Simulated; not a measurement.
# C₃H₄F₂O₃Ti: molecular dynamics (part 1 of 4)

C₃H₄F₂O₃Ti, computed with RKS revPBE/def2-SVP.

The geometry comes from this level: PBE0-D4/def2-TZVP. Figures and captions count atoms from 1; the log counts them from 0 in places.

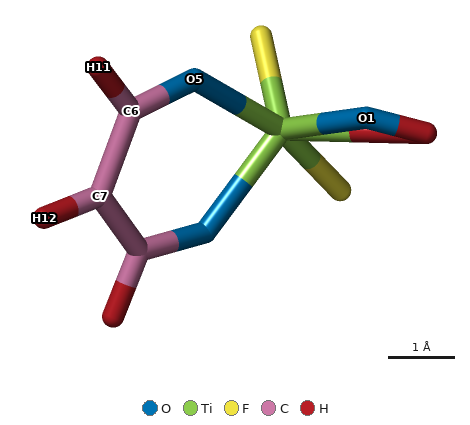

Figure 1. The structure as given in the input (stick view, seen at a tilt; atoms are numbered from 1 in the order of the input). Sticks mark near contacts.

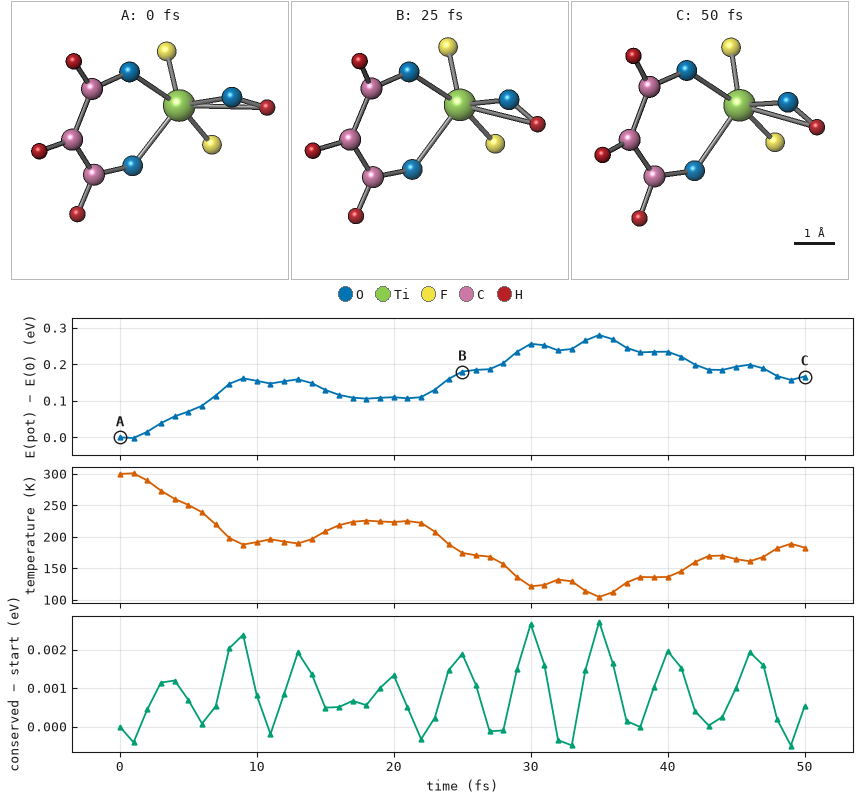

Figure 2. Frames of the molecular dynamics (ball-and-stick, seen at a tilt) above the curves, on which the letters mark them. The trajectory kept here has 51 frames over 50 fs. The temperature starts at 300 K, ranges from 105 to 301 K and averages 149 K over the second half. The potential energy ends 0.167 eV above its first value. The conserved quantity stays within 0.0032 eV. After an unweighted best fit of the last frame on the first, the root-mean-square displacement is 0.20 Å, and H10 has moved furthest (0.49 Å).

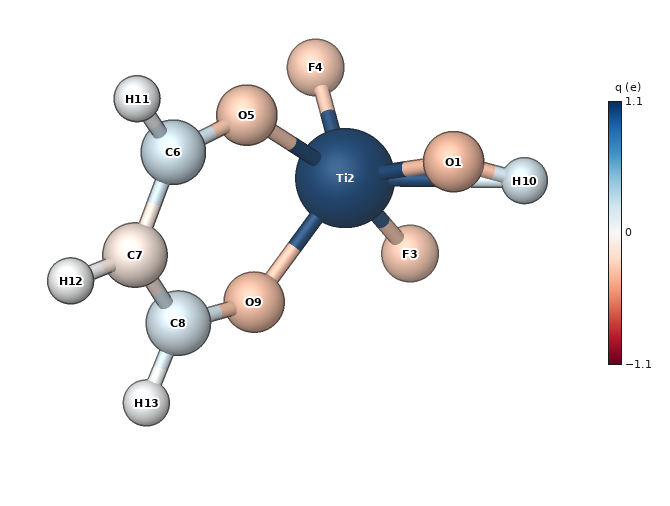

Figure 3. Mulliken charges, as the colour of each atom (ball-and-stick view, seen at a tilt; atoms are numbered from 1 in the order of the input). By element: O −0.35 to −0.31, Ti +1.08, F −0.33 to −0.32, C −0.11 to +0.22 and H +0.01 to +0.20 e.

These pictures come from the run below.

Input file:
```yaml
crystal:
  periodic: [false, false, false]
  atoms:
    - {symbol: O, position_ang: [1.079364, 2.069875, -0.987589]}
    - {symbol: Ti, position_ang: [1.379088, 0.359036, -0.569972]}
    - {symbol: F, position_ang: [2.915281, 0.568381, 0.287171]}
    - {symbol: F, position_ang: [1.981867, -0.640106, -1.889376]}
    - {symbol: O, position_ang: [-0.507091, -0.109015, -1.214923]}
    - {symbol: C, position_ang: [-1.543061, -0.503950, -0.633218]}
    - {symbol: C, position_ang: [-1.623383, -0.805753, 0.727734]}
    - {symbol: C, position_ang: [-0.505342, -0.682356, 1.524339]}
    - {symbol: O, position_ang: [0.641229, -0.285796, 1.142260]}
    - {symbol: H, position_ang: [1.749199, 2.749229, -0.868574]}
    - {symbol: H, position_ang: [-2.438088, -0.622792, -1.255530]}
    - {symbol: H, position_ang: [-2.554008, -1.151503, 1.153201]}
    - {symbol: H, position_ang: [-0.575035, -0.945252, 2.584467]}
basis:
  gaussian: {orbitals: def2-SVP}
hamiltonian: {xc: {name: revPBE}}
md: {timestep: 1 fs, n_steps: 50, ensemble: nve, temperature: 300, initial_velocities: maxwell_boltzmann, seed: 392}
```

Command:
```bash
dft run in.yaml --threads 4 --pin off --events-out ev --progress --plain --max-ram 66560MiB --backend cpu
```

Log:
```
Functional definition: revPBE
  name "revPBE"
  cite "Zhang & Yang, Phys. Rev. Lett. 80, 890 (1998) doi:10.1103/PhysRevLett.80.890"
  cite "Perdew, Burke & Ernzerhof, Phys. Rev. Lett. 77, 3865 (1996) doi:10.1103/PhysRevLett.77.3865"
  parameter kappa = 1.245
  parameter beta = 0.06672455060314922
  exchange = pbe_x(kappa = kappa, mu = beta*pi^2/3)
  correlation = pbe_c(beta = beta)
1811 factors; their error is unknown
mean field evaluation 1: about -37834.1846 eV, gradient 9.7e1 eV
mean field evaluation 2: about -37340.9876 eV, gradient 4.5e2 eV
mean field evaluation 4: about -37841.1154 eV, gradient 7.6e1 eV
mean field evaluation 8: about -37851.9357 eV, gradient 1.1e0 eV
mean field evaluation 16: about -37851.8606 eV, gradient 1.6e-2 eV
mean field -37851.86059077 eV, -1391.0302197981 hartree, gradient 3.3e-5 eV, S^2 0.000000; 0 other end points of the search recorded, 0 dependent functions left out
the calculation of the forces begins
reference -37851.86070917 eV, -1391.0302241492 hartree; 43, 43 occupied and 120, 120 virtual orbitals, 1811 factors
md step     0: t =     0.00 fs  T =   300.0 K  F+E_penalty+E_count = -37851.86059077 eV  E_kin = 0.426558 eV  conserved = -37851.43403277 eV  (37 SCF iters)
these checks for a lower state are left out or cut short: starts, cluster_reference, orbital_swaps, neighbouring_geometries, increment
1811 factors; their error is unknown
mean field evaluation 32: about -37851.8624 eV, gradient 1.4e-5 eV
mean field -37851.86239036 eV, -1391.0302859320 hartree, gradient 1.4e-5 eV, S^2 0.000000; 0 other end points of the search recorded, 0 dependent functions left out
the calculation of the forces begins
reference -37851.86250885 eV, -1391.0302902863 hartree; 43, 43 occupied and 120, 120 virtual orbitals, 1811 factors
md step     1: t =     1.00 fs  T =   301.0 K  F+E_penalty+E_count = -37851.86239036 eV  E_kin = 0.427946 eV  conserved = -37851.43444444 eV  (36 SCF iters)
[... from here on the SCF iterations and repeated set-up lines of each step are left out, up to the last step ...]
md step     2: t =     2.00 fs  T =   289.5 K  F+E_penalty+E_count = -37851.84527799 eV  E_kin = 0.411689 eV  conserved = -37851.43358944 eV  (36 SCF iters)
md step     3: t =     3.00 fs  T =   273.4 K  F+E_penalty+E_count = -37851.82169524 eV  E_kin = 0.388805 eV  conserved = -37851.43288979 eV  (37 SCF iters)
md step     4: t =     4.00 fs  T =   260.3 K  F+E_penalty+E_count = -37851.80297685 eV  E_kin = 0.370139 eV  conserved = -37851.43283744 eV  (36 SCF iters)
md step     5: t =     5.00 fs  T =   250.8 K  F+E_penalty+E_count = -37851.78989117 eV  E_kin = 0.356552 eV  conserved = -37851.43333940 eV  (37 SCF iters)
md step     6: t =     6.00 fs  T =   239.1 K  F+E_penalty+E_count = -37851.77391675 eV  E_kin = 0.339960 eV  conserved = -37851.43395672 eV  (36 SCF iters)
md step     7: t =     7.00 fs  T =   219.8 K  F+E_penalty+E_count = -37851.74603894 eV  E_kin = 0.312534 eV  conserved = -37851.43350487 eV  (37 SCF iters)
md step     8: t =     8.00 fs  T =   198.1 K  F+E_penalty+E_count = -37851.71372934 eV  E_kin = 0.281735 eV  conserved = -37851.43199455 eV  (38 SCF iters)
md step     9: t =     9.00 fs  T =   187.8 K  F+E_penalty+E_count = -37851.69871013 eV  E_kin = 0.267061 eV  conserved = -37851.43164872 eV  (37 SCF iters)
md step    10: t =    10.00 fs  T =   191.7 K  F+E_penalty+E_count = -37851.70575395 eV  E_kin = 0.272531 eV  conserved = -37851.43322336 eV  (37 SCF iters)
md step    11: t =    11.00 fs  T =   196.2 K  F+E_penalty+E_count = -37851.71314083 eV  E_kin = 0.278914 eV  conserved = -37851.43422658 eV  (38 SCF iters)
md step    12: t =    12.00 fs  T =   192.6 K  F+E_penalty+E_count = -37851.70700796 eV  E_kin = 0.273829 eV  conserved = -37851.43317877 eV  (37 SCF iters)
md step    13: t =    13.00 fs  T =   189.5 K  F+E_penalty+E_count = -37851.70156402 eV  E_kin = 0.269458 eV  conserved = -37851.43210566 eV  (38 SCF iters)
md step    14: t =    14.00 fs  T =   196.3 K  F+E_penalty+E_count = -37851.71181413 eV  E_kin = 0.279156 eV  conserved = -37851.43265841 eV  (36 SCF iters)
md step    15: t =    15.00 fs  T =   208.8 K  F+E_penalty+E_count = -37851.73042083 eV  E_kin = 0.296879 eV  conserved = -37851.43354159 eV  (37 SCF iters)
md step    16: t =    16.00 fs  T =   218.5 K  F+E_penalty+E_count = -37851.74421564 eV  E_kin = 0.310690 eV  conserved = -37851.43352542 eV  (37 SCF iters)
md step    17: t =    17.00 fs  T =   223.9 K  F+E_penalty+E_count = -37851.75172555 eV  E_kin = 0.318361 eV  conserved = -37851.43336415 eV  (37 SCF iters)
md step    18: t =    18.00 fs  T =   225.9 K  F+E_penalty+E_count = -37851.75460440 eV  E_kin = 0.321128 eV  conserved = -37851.43347613 eV  (38 SCF iters)
md step    19: t =    19.00 fs  T =   224.5 K  F+E_penalty+E_count = -37851.75218687 eV  E_kin = 0.319156 eV  conserved = -37851.43303065 eV  (39 SCF iters)
md step    20: t =    20.00 fs  T =   223.5 K  F+E_penalty+E_count = -37851.75054863 eV  E_kin = 0.317848 eV  conserved = -37851.43270039 eV  (39 SCF iters)
md step    21: t =    21.00 fs  T =   225.1 K  F+E_penalty+E_count = -37851.75366156 eV  E_kin = 0.320131 eV  conserved = -37851.43353013 eV  (38 SCF iters)
md step    22: t =    22.00 fs  T =   222.3 K  F+E_penalty+E_count = -37851.75040818 eV  E_kin = 0.316050 eV  conserved = -37851.43435790 eV  (39 SCF iters)
md step    23: t =    23.00 fs  T =   208.3 K  F+E_penalty+E_count = -37851.72996984 eV  E_kin = 0.296168 eV  conserved = -37851.43380218 eV  (39 SCF iters)
md step    24: t =    24.00 fs  T =   188.5 K  F+E_penalty+E_count = -37851.70062405 eV  E_kin = 0.268048 eV  conserved = -37851.43257579 eV  (39 SCF iters)
md step    25: t =    25.00 fs  T =   174.6 K  F+E_penalty+E_count = -37851.68039222 eV  E_kin = 0.248249 eV  conserved = -37851.43214340 eV  (38 SCF iters)
md step    26: t =    26.00 fs  T =   170.7 K  F+E_penalty+E_count = -37851.67567580 eV  E_kin = 0.242728 eV  conserved = -37851.43294826 eV  (38 SCF iters)
md step    27: t =    27.00 fs  T =   168.7 K  F+E_penalty+E_count = -37851.67395791 eV  E_kin = 0.239802 eV  conserved = -37851.43415623 eV  (37 SCF iters)
md step    28: t =    28.00 fs  T =   156.9 K  F+E_penalty+E_count = -37851.65723236 eV  E_kin = 0.223100 eV  conserved = -37851.43413201 eV  (38 SCF iters)
md step    29: t =    29.00 fs  T =   136.2 K  F+E_penalty+E_count = -37851.62623559 eV  E_kin = 0.193689 eV  conserved = -37851.43254678 eV  (37 SCF iters)
md step    30: t =    30.00 fs  T =   121.6 K  F+E_penalty+E_count = -37851.60432817 eV  E_kin = 0.172956 eV  conserved = -37851.43137185 eV  (37 SCF iters)
md step    31: t =    31.00 fs  T =   123.6 K  F+E_penalty+E_count = -37851.60820427 eV  E_kin = 0.175779 eV  conserved = -37851.43242532 eV  (38 SCF iters)
md step    32: t =    32.00 fs  T =   132.2 K  F+E_penalty+E_count = -37851.62240215 eV  E_kin = 0.188019 eV  conserved = -37851.43438336 eV  (39 SCF iters)
md step    33: t =    33.00 fs  T =   129.5 K  F+E_penalty+E_count = -37851.61859497 eV  E_kin = 0.184073 eV  conserved = -37851.43452218 eV  (39 SCF iters)
md step    34: t =    34.00 fs  T =   114.3 K  F+E_penalty+E_count = -37851.59505601 eV  E_kin = 0.162501 eV  conserved = -37851.43255492 eV  (39 SCF iters)
md step    35: t =    35.00 fs  T =   104.6 K  F+E_penalty+E_count = -37851.58010819 eV  E_kin = 0.148794 eV  conserved = -37851.43131404 eV  (38 SCF iters)
md step    36: t =    36.00 fs  T =   112.1 K  F+E_penalty+E_count = -37851.59181238 eV  E_kin = 0.159419 eV  conserved = -37851.43239376 eV  (38 SCF iters)
md step    37: t =    37.00 fs  T =   127.5 K  F+E_penalty+E_count = -37851.61517199 eV  E_kin = 0.181283 eV  conserved = -37851.43388851 eV  (38 SCF iters)
md step    38: t =    38.00 fs  T =   136.2 K  F+E_penalty+E_count = -37851.62774959 eV  E_kin = 0.193707 eV  conserved = -37851.43404269 eV  (38 SCF iters)
md step    39: t =    39.00 fs  T =   136.0 K  F+E_penalty+E_count = -37851.62636622 eV  E_kin = 0.193354 eV  conserved = -37851.43301204 eV  (38 SCF iters)
md step    40: t =    40.00 fs  T =   136.3 K  F+E_penalty+E_count = -37851.62587855 eV  E_kin = 0.193807 eV  conserved = -37851.43207159 eV  (39 SCF iters)
md step    41: t =    41.00 fs  T =   145.6 K  F+E_penalty+E_count = -37851.63953128 eV  E_kin = 0.207025 eV  conserved = -37851.43250615 eV  (38 SCF iters)
md step    42: t =    42.00 fs  T =   160.1 K  F+E_penalty+E_count = -37851.66126809 eV  E_kin = 0.227636 eV  conserved = -37851.43363216 eV  (38 SCF iters)
md step    43: t =    43.00 fs  T =   169.7 K  F+E_penalty+E_count = -37851.67532287 eV  E_kin = 0.241318 eV  conserved = -37851.43400492 eV  (39 SCF iters)
md step    44: t =    44.00 fs  T =   170.2 K  F+E_penalty+E_count = -37851.67583907 eV  E_kin = 0.242059 eV  conserved = -37851.43377959 eV  (38 SCF iters)
md step    45: t =    45.00 fs  T =   164.6 K  F+E_penalty+E_count = -37851.66708211 eV  E_kin = 0.234058 eV  conserved = -37851.43302427 eV  (38 SCF iters)
md step    46: t =    46.00 fs  T =   161.3 K  F+E_penalty+E_count = -37851.66138915 eV  E_kin = 0.229288 eV  conserved = -37851.43210147 eV  (39 SCF iters)
md step    47: t =    47.00 fs  T =   168.3 K  F+E_penalty+E_count = -37851.67170359 eV  E_kin = 0.239257 eV  conserved = -37851.43244641 eV  (38 SCF iters)
md step    48: t =    48.00 fs  T =   182.0 K  F+E_penalty+E_count = -37851.69257265 eV  E_kin = 0.258725 eV  conserved = -37851.43384786 eV  (38 SCF iters)
md step    49: t =    49.00 fs  T =   189.0 K  F+E_penalty+E_count = -37851.70332121 eV  E_kin = 0.268797 eV  conserved = -37851.43452452 eV  (37 SCF iters)
these checks for a lower state are left out or cut short: starts, cluster_reference, orbital_swaps, neighbouring_geometries, increment
1811 factors; their error is unknown
mean field -37851.69384304 eV, -1391.0240919320 hartree, gradient 1.8e-5 eV, S^2 0.000000; 0 other end points of the search recorded, 0 dependent functions left out
the calculation of the forces begins
reference -37851.69396166 eV, -1391.0240962915 hartree; 43, 43 occupied and 120, 120 virtual orbitals, 1811 factors
1811 factors; their error is unknown
mean field evaluation 448: about -37851.6938 eV, gradient 5.0e-3 eV
mean field -37851.69384304 eV, -1391.0240919320 hartree, gradient 2.1e-5 eV, S^2 0.000000; 1 other end points of the search recorded, 0 dependent functions left out
the calculation of the forces begins
reference -37851.69396166 eV, -1391.0240962915 hartree; 43, 43 occupied and 120, 120 virtual orbitals, 1811 factors
md step    50: t =    50.00 fs  T =   183.1 K  F+E_penalty+E_count = -37851.69384304 eV  E_kin = 0.260333 eV  conserved = -37851.43350976 eV  (40 SCF iters)
Total energy: -37851.69396166 eV, -1391.0240962915 hartree
Atom 0 at     0.989273     2.025165    -0.858415 Å, force     0.280220     0.016479    -0.021412 eV/Å
Atom 1 at     1.463711     0.311163    -0.578688 Å, force    -1.193302     0.596062     0.825205 eV/Å
Atom 2 at     3.022676     0.578973     0.211724 Å, force    -0.010298    -0.153282     0.161833 eV/Å
Atom 3 at     1.997603    -0.553187    -2.002391 Å, force     0.189582    -0.270500    -0.377325 eV/Å
Atom 4 at    -0.515319    -0.202829    -1.244561 Å, force    -0.475331    -0.485564     0.393845 eV/Å
Atom 5 at    -1.611863    -0.552091    -0.681167 Å, force     0.359892     0.187752     0.051390 eV/Å
Atom 6 at    -1.730557    -0.812050     0.739202 Å, force     1.355127     0.812028    -1.207688 eV/Å
Atom 7 at    -0.602356    -0.595318     1.562238 Å, force     0.162768     0.247841     0.893238 eV/Å
Atom 8 at     0.582446    -0.164233     1.256610 Å, force    -0.148033    -0.492830    -0.791088 eV/Å
Atom 9 at     1.484019     2.698046    -0.347183 Å, force    -0.015203     0.008179    -0.113545 eV/Å
Atom 10 at    -2.496533    -0.630592    -1.397875 Å, force     0.348427    -0.041549     0.728837 eV/Å
Atom 11 at    -2.677731    -0.956462     1.228949 Å, force    -0.755793    -0.477374     0.163515 eV/Å
Atom 12 at    -0.720530    -0.765058     2.683921 Å, force    -0.098056     0.052758    -0.706805 eV/Å
Dipole moment:    -0.568265     0.040288     0.417916 e Å
```

Trajectory as extended XYZ (Å, eV, eV/Å), 51 frames, from step=0 to step=50:
```
13
Properties=species:S:1:pos:R:3:forces:R:3 step=0 time_fs=0.0 energy=-37851.86059 temperature=300.0
O     1.0794    2.0699   -0.9876   -0.5521  -0.0849  -0.1902
Ti    1.3791    0.3590   -0.5700    0.5300   0.1037  -0.1331
F     2.9153    0.5684    0.2872    0.2109   0.0278   0.0980
F     1.9819   -0.6401   -1.8894    0.1325  -0.1701  -0.2493
O    -0.5071   -0.1090   -1.2149    0.6580   0.2989  -0.7451
C    -1.5431   -0.5040   -0.6332   -0.5722  -0.1524  -0.0361
C    -1.6234   -0.8058    0.7277   -0.4626  -0.1185   0.0547
C    -0.5053   -0.6824    1.5243   -0.0324  -0.1147   0.4392
O     0.6412   -0.2858    1.1423    0.7884   0.1719   0.1320
H     1.7492    2.7492   -0.8686    0.5082   0.4974   0.0773
H    -2.4381   -0.6228   -1.2555   -0.5869  -0.0794  -0.3754
H    -2.5540   -1.1515    1.1532   -0.5619  -0.2090   0.2543
H    -0.5750   -0.9453    2.5845   -0.0600  -0.1706   0.6737
```

The run behind this (13 atoms in its input) took 2.5 min of wall time on 4 threads of AMD EPYC 7R13. The host was shared with other jobs. The program was a development build.
